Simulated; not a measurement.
**SiB5: a trial structure relaxed**

The task: take a trial cell of SiB5 to zero force and stress.

Computed with an electronic-structure code (DFT PBE, scalar-relativistic, plane waves, PAW, unless a step's input says otherwise).

## 1. The structure to begin with

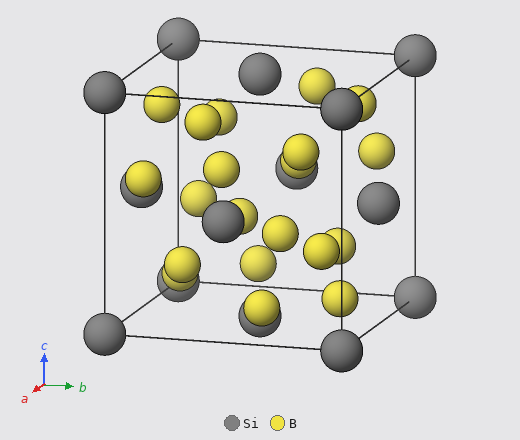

The starting structure, seen slightly off an axis (silicon grey, boron yellow). Atoms on the faces are drawn again on the opposite ones. The cell drawn here is the conventional one.

Structure file:

```cif
data_structure
_symmetry_space_group_name_H-M 'P 1'
_symmetry_Int_Tables_number 1
_cell_length_a 4.1524
_cell_length_b 4.1524
_cell_length_c 4.1524
_cell_angle_alpha 60.000
_cell_angle_beta 60.000
_cell_angle_gamma 60.000
_cell_volume 50.63
loop_
_atom_site_label
_atom_site_type_symbol
_atom_site_fract_x
_atom_site_fract_y
_atom_site_fract_z
_atom_site_occupancy
Si1 Si 0.00000 0.00000 0.00000 1
B1 B 0.25000 0.25000 0.25000 1
B2 B 0.12776 0.62408 0.62408 1
B3 B 0.62408 0.62408 0.62408 1
B4 B 0.62408 0.62408 0.12776 1
B5 B 0.62408 0.12776 0.62408 1
```

The cell is invented: species swapped into a database cell of TmCu5 (F-43m, No. 216), with Si on the Tm sites and B on the Cu sites. Its size is a rough estimate.

## 2. Probe: one point on a coarse mesh

input.yaml

```yaml
crystal:
  lattice:
    - [0.0, 2.93620548, 2.93620548]
    - [2.93620548, 0.0, 2.93620548]
    - [2.93620548, 2.93620548, 0.0]
  atoms:
    - { symbol: Si, position: [0.0, 0.0, 0.0] }
    - { symbol: B, position: [0.25, 0.25, 0.25] }
    - { symbol: B, position: [0.1277616, 0.62407947, 0.62407947] }
    - { symbol: B, position: [0.62407947, 0.62407947, 0.62407947] }
    - { symbol: B, position: [0.62407947, 0.62407947, 0.1277616] }
    - { symbol: B, position: [0.62407947, 0.1277616, 0.62407947] }
basis:
  ecutwfc: 420
kpoints:
  mp_grid: { grid: [6, 6, 6] }
hamiltonian:
  xc: pbe
scf:
  occupations: { method: gaussian, width: 0.1 }
  lower_state_search: "off"
output:
  forces: true
  stress: true
  eigenvalues: true
```

On the command line:

```console
$ dft run input.yaml --threads 1 --pin off --max-ram 2560MiB --backend cpu --events-out ev --progress --plain --runs-dir out
```

The program printed (excerpt; [...] marks lines left out):

```text
[...]
SCF converged after 6 iterations
Free energy (F): -1405.970134 eV
[...]
E sigma→0 (E₀):  -1405.962956 eV
Entropy (-TS):   -0.014356 eV (-2.393 meV/atom)
Fermi energy:    11.099676 eV
[...]
--- Forces (eV/Å), atoms counted from 1 ---
  atom   1  Si     0.00000000    -0.00000000     0.00000000
  atom   2  B     -0.00000000     0.00000000    -0.00000000
  atom   3  B     -0.21018601     0.21018601     0.21018601
  atom   4  B     -0.21018601    -0.21018601    -0.21018601
  atom   5  B      0.21018601     0.21018601    -0.21018601
  atom   6  B      0.21018601    -0.21018601     0.21018601
[...]
--- Stress (GPa, compression-positive) ---
      -21.710484      -0.000000      -0.000000
       -0.000000     -21.710484       0.000000
       -0.000000       0.000000     -21.710484
  P = ⅓ Tr σ = -21.7105 GPa (-217.105 kbar)
--- Band table (eV; the first three rows and the last of 16) ---
  k-point 0: bands = ["-5.0881", "3.1943", "5.0459", "5.0459", "5.0459", "7.0627", "7.3724", "7.3724", "7.3724", "8.7989", "8.7989", "10.5218", "10.8505", "10.8505", "10.8505", "19.0962"]
[...]
```

Wall time 1.1 s (1 thread of Arm Neoverse V2, shared host); peak memory 0.28 GiB.

Read-out: pressure -21.7 GPa, largest force 0.36 eV/Å, gap on this mesh none (metal). A cheap, loose relaxation comes first.

## 3. Rough relaxation on the coarse mesh

Changes to input.yaml since step 2:

```diff
@@ -25 +25,6 @@
   eigenvalues: true
+relax:
+  adjacent_minimum: "off"
+  f_tol: 0.04
+  max_steps: 70
+  cell: { stress_tol: 0.4 }
```

On the command line:

```console
$ dft run input.yaml --threads 1 --pin off --max-ram 2560MiB --backend cpu --events-out ev --progress --plain --runs-dir out
```

The program printed:

```text
Warning: RAYON_NUM_THREADS=1 ignored (pool sized by the plan → 1); use --threads N
Engine: dft, aarch64-unknown-linux-gnu
Pseudopotentials: kind: paw
Pseudopotential: Si, paw, valence charge 4, recommended cutoff 420 eV (normal), Si.paw
Pseudopotential: B, paw, valence charge 3, recommended cutoff 420 eV (normal), B.paw
Functional definition: PBE
  parameter kappa = 0.804
  parameter beta = 0.06672455060314922
  exchange = pbe_x(kappa = kappa, mu = beta*pi^2/3)
  correlation = pbe_c(beta = beta)
Crystal: 6 atoms, lattice volume = 50.628 Å³
Basis set: ecut = 420 eV, 965 PW (Γ), exchange–correlation on 60×60×60 points (8 copies of the dense FFT grid, shifted against one another)
Bands: 16, of which v1, the nominal top of the filled ones, is band 10 counted from 1 (9 counted from 0)
Symmetry: 24 space group operations
Space group: F-43m (ITA 216), of the structure as read, at distance tolerance 3.7e-5 Å
k-points: 16 of 216 (time reversal used)
Non-local potential: Si, projectors of the file, l = 0: 2, l = 1: 2, l = 2: 2
Non-local potential: B, projectors of the file, l = 0: 2, l = 1: 2, l = 2: 1
PAW form: soft (Blöchl's): semilocal exchange-correlation on the pseudo side does not see the compensation charge
PAW one-centre angular grid: Si, 110 points (default); XC on 64 Gauss nodes
PAW one-centre angular grid: B, 110 points (default); XC on 64 Gauss nodes
Initial density: superposition of atomic densities (neutral atoms: chi_scale 0, normalization atom), corrected by the library's trained network
Initial wavefunctions: pseudopotential atomic-orbital guess
Functional: x = pbe(κ = 0.804, μ = 0.2195149727645171), c = pbe(β = 0.06672455060314922)
SCF iter   1: F=—  HF=-1405.971811 eV  |F-HF|=—  |Δ(HF+E_count)|=         —  Δρ=4.14e-3  dr2=7.73e-3  ethr=1.77e-3  ⟨swp⟩=4.9  Hψ=1279  notcnv=0
preconditioner: auto → none  [insulator: Δε(μ)=0.100 eV  Ē_g=9.585 eV  σ=0.100 eV  W_gap=0.52  n_scr=14 (ndim 8)  ℏωp=22.7 eV  f_vac=0.000  D(μ)=2.86/eV (n_scr^D=26)  ε∞_Penn≈6.6]
SCF iter   2: F=—  HF=-1405.970248 eV  |F-HF|=—  |Δ(HF+E_count)|=   1.56e-3  Δρ=1.83e-3  dr2=1.11e-3  ethr=4.07e-5  ⟨swp⟩=2.2  Hψ=530  notcnv=0  defer=1
SCF iter   3: F=—  HF=-1405.970138 eV  |F-HF|=—  |Δ(HF+E_count)|=   1.09e-4  Δρ=5.47e-4  dr2=1.10e-4  ethr=5.86e-6  ⟨swp⟩=2.1  Hψ=339  notcnv=0  defer=1
SCF iter   4: F=—  HF=-1405.970129 eV  |F-HF|=—  |Δ(HF+E_count)|=   9.74e-6  Δρ=8.94e-5  dr2=2.01e-6  ethr=5.78e-7  ⟨swp⟩=2.1  Hψ=379  notcnv=0  defer=1
SCF iter   5: F=—  HF=-1405.970134 eV  |F-HF|=—  |Δ(HF+E_count)|=   5.08e-6  Δρ=8.92e-6  dr2=2.11e-8  ethr=1.06e-8  ⟨swp⟩=2.0  Hψ=358  notcnv=0  defer=1
SCF iter   6: F=-1405.970134 eV  HF=-1405.970134 eV  |F-HF|=7.74e-10  |Δ(HF+E_count)|=   4.46e-9  Δρ=1.27e-6  dr2=1.13e-9  ethr=1.11e-10  ⟨swp⟩=4.3  Hψ=970  notcnv=0
SCF 1 converged in 6 iterations: F = -1405.970134 eV  dr2 = 1.13e-9
relax step   1: F+E_penalty+E_count = -1405.97013379 eV  Δ(F+E_penalty+E_count) = +0.000e0 eV  max|allowed force component| = 2.102e-1 eV/Å  Δτ_max = 0.0000 Å  P = -21.710 GPa  Ω = 50.628 Å³  (6 SCF iters, dr2 threshold 1.00e-7 eV, accepted)
Crystal: 6 atoms, lattice volume = 46.192 Å³
Basis set: ecut = 420 eV, 893 PW (Γ), exchange–correlation on 60×60×60 points (8 copies of the dense FFT grid, shifted against one another)
Initial density: handed on by an earlier stage of this run
Initial wavefunctions: those handed on with the density
iter 1 solved again at ethr=2.30e-4 eV; its pass at ethr=3.10e-3 eV (dr2=4.37e-2 eV) is discarded
SCF iter   1: F=—  HF=-1406.471761 eV  |F-HF|=—  |Δ(HF+E_count)|=         —  Δρ=6.94e-3  dr2=4.34e-2  ethr=2.30e-4  ⟨swp⟩=1.1  Hψ=1797  notcnv=0
preconditioner: auto → Kerker (q_TF=auto, 2.353 Å⁻¹)  [metal: Δε(μ)=0.013 eV  Ē_g=10.311 eV  σ=0.100 eV  W_gap=0.07  n_scr=14 (ndim 8)  ℏωp=23.8 eV  f_vac=0.000  D(μ)=4.07/eV (n_scr^D=58)]
SCF iter   2: F=—  HF=-1406.460467 eV  |F-HF|=—  |Δ(HF+E_count)|=   1.13e-2  Δρ=3.36e-3  dr2=9.55e-3  ethr=2.28e-4  ⟨swp⟩=1.0  Hψ=256  notcnv=0
SCF iter   3: F=—  HF=-1406.457258 eV  |F-HF|=—  |Δ(HF+E_count)|=   3.21e-3  Δρ=4.47e-4  dr2=7.17e-5  ethr=5.02e-5  ⟨swp⟩=2.4  Hψ=386  notcnv=0
SCF iter   4: F=—  HF=-1406.457232 eV  |F-HF|=—  |Δ(HF+E_count)|=   2.67e-5  Δρ=1.06e-4  dr2=3.33e-6  ethr=3.77e-7  ⟨swp⟩=2.4  Hψ=404  notcnv=0
SCF iter   5: F=-1406.457231 eV  HF=-1406.457231 eV  |F-HF|=3.23e-8  |Δ(HF+E_count)|=   9.69e-7  Δρ=1.05e-5  dr2=5.78e-8  ethr=3.16e-9  ⟨swp⟩=6.1  Hψ=1297  notcnv=0
SCF 2 converged in 5 iterations: F = -1406.457231 eV  dr2 = 5.78e-8
relax step   2: F+E_penalty+E_count = -1406.45723057 eV  Δ(F+E_penalty+E_count) = -4.871e-1 eV  max|allowed force component| = 1.894e-1 eV/Å  Δτ_max = 0.0068 Å  P = -11.465 GPa  Ω = 46.192 Å³  energy of the carried Pulay correction = +5.318e-3 eV  (5 SCF iters, dr2 threshold 6.00e-7 eV, accepted)
Crystal: 6 atoms, lattice volume = 42.018 Å³
Basis set: ecut = 420 eV, 869 PW (Γ), exchange–correlation on 60×60×60 points (8 copies of the dense FFT grid, shifted against one another)
iter 1 solved again at ethr=4.70e-4 eV; its pass at ethr=3.10e-3 eV (dr2=8.92e-2 eV) is discarded
SCF iter   1: F=—  HF=-1406.608377 eV  |F-HF|=—  |Δ(HF+E_count)|=         —  Δρ=1.08e-2  dr2=9.08e-2  ethr=4.70e-4  ⟨swp⟩=1.1  Hψ=1793  notcnv=0
preconditioner: auto → Kerker (q_TF=auto, 2.390 Å⁻¹)  [metal: Δε(μ)=0.024 eV  Ē_g=11.108 eV  σ=0.100 eV  W_gap=0.14  n_scr=14 (ndim 8)  ℏωp=25.0 eV  f_vac=0.000  D(μ)=3.78/eV (n_scr^D=58)]
SCF iter   2: F=—  HF=-1406.584341 eV  |F-HF|=—  |Δ(HF+E_count)|=   2.40e-2  Δρ=5.38e-3  dr2=2.21e-2  ethr=4.70e-4  ⟨swp⟩=1.0  Hψ=256  notcnv=0
SCF iter   3: F=—  HF=-1406.576480 eV  |F-HF|=—  |Δ(HF+E_count)|=   7.86e-3  Δρ=5.72e-4  dr2=1.32e-4  ethr=1.16e-4  ⟨swp⟩=2.5  Hψ=394  notcnv=0
SCF iter   4: F=—  HF=-1406.576423 eV  |F-HF|=—  |Δ(HF+E_count)|=   5.74e-5  Δρ=1.32e-4  dr2=4.09e-6  ethr=6.95e-7  ⟨swp⟩=2.6  Hψ=420  notcnv=0
SCF iter   5: F=-1406.576422 eV  HF=-1406.576422 eV  |F-HF|=3.28e-8  |Δ(HF+E_count)|=   6.87e-7  Δρ=1.65e-5  dr2=8.24e-8  ethr=3.16e-9  ⟨swp⟩=6.2  Hψ=1376  notcnv=0
SCF 3 converged in 5 iterations: F = -1406.576422 eV  dr2 = 8.24e-8
relax step   3: F+E_penalty+E_count = -1406.57642237 eV  Δ(F+E_penalty+E_count) = -1.192e-1 eV  max|allowed force component| = 1.731e-2 eV/Å  Δτ_max = 0.0236 Å  P = +5.611 GPa  Ω = 42.018 Å³  energy of the carried Pulay correction = +1.079e-2 eV  (5 SCF iters, dr2 threshold 6.00e-7 eV, accepted)
Crystal: 6 atoms, lattice volume = 43.333 Å³
iter 1 solved again at ethr=3.95e-5 eV; its pass at ethr=3.10e-3 eV (dr2=7.50e-3 eV) is discarded
SCF iter   1: F=—  HF=-1406.599565 eV  |F-HF|=—  |Δ(HF+E_count)|=         —  Δρ=3.06e-3  dr2=7.57e-3  ethr=3.95e-5  ⟨swp⟩=1.1  Hψ=1561  notcnv=0
preconditioner: auto → Kerker (q_TF=auto, 2.378 Å⁻¹)  [metal: Δε(μ)=0.017 eV  Ē_g=10.799 eV  σ=0.100 eV  W_gap=0.09  n_scr=14 (ndim 8)  ℏωp=24.6 eV  f_vac=0.000  D(μ)=3.72/eV (n_scr^D=58)]
SCF iter   2: F=—  HF=-1406.597640 eV  |F-HF|=—  |Δ(HF+E_count)|=   1.92e-3  Δρ=1.45e-3  dr2=1.58e-3  ethr=3.95e-5  ⟨swp⟩=1.0  Hψ=256  notcnv=0
SCF iter   3: F=—  HF=-1406.597080 eV  |F-HF|=—  |Δ(HF+E_count)|=   5.60e-4  Δρ=2.52e-4  dr2=3.26e-5  ethr=8.33e-6  ⟨swp⟩=2.4  Hψ=405  notcnv=0
SCF iter   4: F=—  HF=-1406.597065 eV  |F-HF|=—  |Δ(HF+E_count)|=   1.50e-5  Δρ=4.09e-5  dr2=4.10e-7  ethr=3.16e-9  ⟨swp⟩=4.3  Hψ=1457  notcnv=0
SCF iter   5: F=-1406.597065 eV  HF=-1406.597065 eV  |F-HF|=3.17e-9  |Δ(HF+E_count)|=   7.17e-8  Δρ=5.44e-6  dr2=8.96e-9  ethr=2.16e-9  ⟨swp⟩=2.6  Hψ=802  notcnv=0
SCF 4 converged in 5 iterations: F = -1406.597065 eV  dr2 = 8.96e-9
relax step   4: F+E_penalty+E_count = -1406.59706513 eV  Δ(F+E_penalty+E_count) = -2.064e-2 eV  max|allowed force component| = 6.118e-3 eV/Å  Δτ_max = 0.0093 Å  P = -0.142 GPa  Ω = 43.333 Å³  energy of the carried Pulay correction = +9.013e-3 eV  (5 SCF iters, dr2 threshold 6.00e-7 eV, accepted)
Basis set: ecut = 420 eV, 869 PW (Γ), exchange–correlation on 54×54×54 points (8 copies of the dense FFT grid, shifted against one another)
Initial wavefunctions: pseudopotential atomic-orbital guess (no wavefunctions were taken with the density)
iter 1 solved again at ethr=9.62e-8 eV; its pass at ethr=3.10e-3 eV (dr2=1.83e-5 eV) is discarded
SCF iter   1: F=—  HF=-1406.591225 eV  |F-HF|=—  |Δ(HF+E_count)|=         —  Δρ=2.76e-4  dr2=3.23e-6  ethr=9.62e-8  ⟨swp⟩=2.9  Hψ=1934  notcnv=0
preconditioner: auto → Kerker (q_TF=auto, 2.378 Å⁻¹)  [metal: Δε(μ)=0.006 eV  Ē_g=10.835 eV  σ=0.100 eV  W_gap=0.04  n_scr=14 (ndim 8)  ℏωp=24.6 eV  f_vac=0.000  D(μ)=3.79/eV (n_scr^D=58)]
SCF iter   2: F=—  HF=-1406.591223 eV  |F-HF|=—  |Δ(HF+E_count)|=   1.98e-6  Δρ=1.48e-4  dr2=9.41e-7  ethr=1.70e-8  ⟨swp⟩=2.0  Hψ=358  notcnv=0
SCF iter   3: F=—  HF=-1406.591228 eV  |F-HF|=—  |Δ(HF+E_count)|=   5.25e-6  Δρ=5.28e-6  dr2=6.34e-9  ethr=4.95e-9  ⟨swp⟩=2.0  Hψ=413  notcnv=0
SCF iter   4: F=-1406.591228 eV  HF=-1406.591228 eV  |F-HF|=3.18e-11  |Δ(HF+E_count)|=  1.83e-10  Δρ=5.79e-7  dr2=9.23e-11  ethr=2.02e-11  ⟨swp⟩=4.1  Hψ=770  notcnv=0
SCF 5 converged in 4 iterations: F = -1406.591228 eV  dr2 = 9.23e-11
relax step   5: F+E_penalty+E_count = -1406.59122804 eV  Δ(F+E_penalty+E_count) = +5.837e-3 eV  max|allowed force component| = 4.856e-3 eV/Å  Δτ_max = 0.0000 Å  P = -0.285 GPa  Ω = 43.333 Å³  stress off target by 2.85e-1 GPa  SCF on the basis re-selected at this cell (its energy is not comparable with the rows above)  (4 SCF iters)
basis re-selected at this cell: Δ(F+E_penalty+E_count) = +5.837e-3 eV, ΔP = -0.143 GPa vs the last step (what re-selecting the basis moved, of the pressure what is left beyond the Pulay correction that the steps carried, after the strain that the cell walked since its last selection, with what the two solves' SCF thresholds leave and, on support functions, any second-order correction that the steps lacked; it is no measure of the basis error at this ecutwfc). The dense FFT grid was sized anew with the basis: this SCF ran on 27×27×27 points, the steps before it on 30×30×30, so part of this shift can come from that change (see relax.cell in the input reference). This SCF's stress stands 2.85e-1 GPa from its target on what of the cell is left free (relax.cell.stress_tol is 4.00e-1 GPa) and its largest allowed force component is 4.86e-3 eV/Å (relax.f_tol is 4.00e-2 eV/Å): within both
SCF converged after 4 iterations
Free energy (F): -1406.591228 eV
Harris-Foulkes:  -1406.591228 eV  (|F-HF|=3.18e-11)
Internal energy: -1406.572272 eV  (E = F + TS)
E sigma→0 (E₀):  -1406.581750 eV
Entropy (-TS):   -0.018956 eV (-3.159 meV/atom)
Fermi energy:    13.647744 eV
--- Per-component energies (eV) ---
  E_band       = 115.081688
  E_kinetic    = 280.054451
  E_local      = -8.558209  (includes V_loc(G=0)·N_el)
  E_nonlocal   = 83.894187
  E_hartree    = 7.165322
  E_xc         = -217.580144
  E_vxc        = -240.198747  (∫ρ·V_xc dr)
  E_paw        = -904.187277  (= ΣΔE_a)
  E_vpaw       = -14.440627  (= ΣTr[D̂ρ^β])
  E_aug_tail   = -0.000003  (compensation charges beyond the density's cutoff)
  E_ewald      = -647.360599
  E_smearing   = -0.018956  (= −TS)
  E_closure    = 0.000000  (closes the sum)
  Σ components = -1406.591228   (vs F -1406.591228, Δ=0.00e0)
--- Forces (eV/Å), atoms counted from 1 ---
  atom   1  Si     0.00000000    -0.00000000     0.00000000
  atom   2  B     -0.00000000    -0.00000000     0.00000000
  atom   3  B     -0.00485623     0.00485623     0.00485623
  atom   4  B     -0.00485623    -0.00485623    -0.00485623
  atom   5  B      0.00485623     0.00485623    -0.00485623
  atom   6  B      0.00485623    -0.00485623     0.00485623
  max |Σ_I F_I| component: 6.07e-17 eV/Å
--- Stress (GPa, compression-positive) ---
       -0.285402      -0.000000      -0.000000
       -0.000000      -0.285402       0.000000
       -0.000000      -0.000000      -0.285402
  P = ⅓ Tr σ = -0.2854 GPa (-2.854 kbar)
--- Band table (eV; the first three rows and the last of 16) ---
  k-point 0: bands = ["-4.4721", "4.2706", "6.3512", "6.3512", "6.3512", "9.2893", "9.2893", "9.2893", "9.6165", "10.5171", "10.5171", "13.3788", "13.3788", "13.3788", "13.9448", "22.5668"]
  k-point 1: bands = ["-4.1359", "3.3693", "4.9135", "6.1716", "6.1716", "9.1020", "9.1020", "9.5695", "10.3144", "10.3144", "11.4785", "13.0741", "15.0715", "15.0715", "16.0023", "21.1975"]
  k-point 2: bands = ["-3.1339", "0.8241", "4.4715", "6.0424", "6.0424", "7.7805", "7.7805", "9.2812", "12.0569", "12.0569", "12.6588", "16.3295", "17.4277", "17.4277", "18.0317", "19.2856"]
  k-point 15: bands = ["-0.4292", "0.1612", "1.2972", "1.6823", "6.2980", "6.5601", "10.7850", "11.1047", "14.6932", "15.5081", "16.1655", "16.2632", "16.9301", "17.7165", "18.5657", "19.2851"]
--- Relaxed structure (4 steps of the walk, 4 accepted, 1 SCFs on fresh bases) ---
  F+E_penalty+E_count = -1406.59122804 eV   max|allowed force component| = 4.856e-3 eV/Å   (the final SCF, on the basis selected at the relaxed cell)
  cell:  # Å, volume = 43.3326 Å³
    - [-5.970147036883883e-33, 2.7877992007811403, 2.7877992007811403]
    - [2.7877992007811403, 1.473371361702442e-33, 2.7877992007811403]
    - [2.7877992007811403, 2.7877992007811403, -7.03590131859353e-33]
  atoms:
    - { symbol: Si, position: [-1.7231819246506937e-19, 2.461664830054915e-20, -1.2308448227366443e-19] }
    - { symbol: B, position: [0.25, 0.25, 0.25] }
    - { symbol: B, position: [0.13945334895498818, 0.620182217015004, 0.620182217015004] }
    - { symbol: B, position: [0.620182217015004, 0.620182217015004, 0.620182217015004] }
    - { symbol: B, position: [0.620182217015004, 0.620182217015004, 0.13945334895498818] }
    - { symbol: B, position: [0.620182217015004, 0.13945334895498818, 0.620182217015004] }
```

Wall time 6.5 s (1 thread of Arm Neoverse V2, shared host); peak memory 0.3 GiB.

Relaxation path:

| step | energy from step 1 (eV/cell) | largest force component (eV/Å) | pressure (GPa) | volume (Å³) |
| --- | --- | --- | --- | --- |
| 1 | 0.0000 | 0.2102 | -21.71 | 50.63 |
| 2 | -0.4871 | 0.1894 | -11.47 | 46.19 |
| 3 | -0.6063 | 0.0173 | 5.61 | 42.02 |
| 4 | -0.6269 | 0.0061 | -0.14 | 43.33 |
| 5 | -0.6211 | 0.0049 | -0.29 | 43.33 |

Step 1 is the start. Step 5 repeats the geometry before it on a plane-wave basis chosen anew for that cell, so its energy need not be comparable with the rows above.

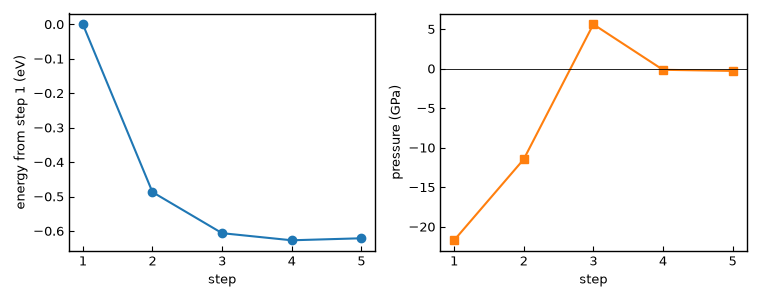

Energy and pressure along the relaxation.

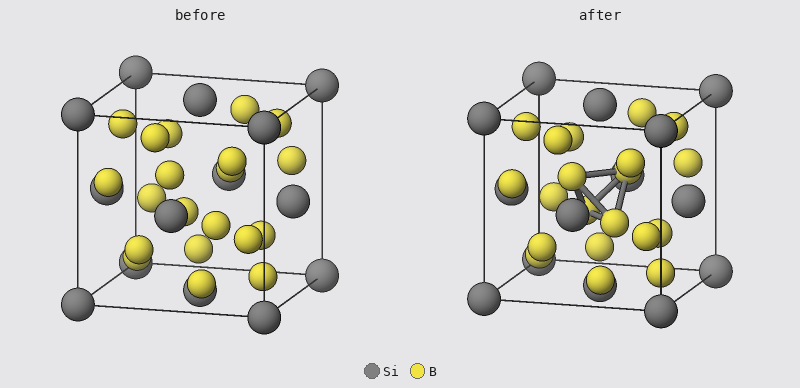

The structure before (left) and after (right) the relaxation, drawn at the same scale.

Lengths and angles in the start's conventional setting:

|  | before | after | change |
| --- | --- | --- | --- |
| a (Å) | 5.872 | 5.576 | -5.1 % |
| b (Å) | 5.872 | 5.576 | -5.1 % |
| c (Å) | 5.872 | 5.576 | -5.1 % |
| volume (Å³/atom) | 8.44 | 7.22 | -14.4 % |
| shortest distance (Å) | 2.061 | 1.895 | -8.0 % |
| space group (0.01 Å) | F-43m | F-43m | same |

Forces and stress were held to the start's 24 operations: a distortion of lower symmetry was not tested.

[end of part 1 of 2]
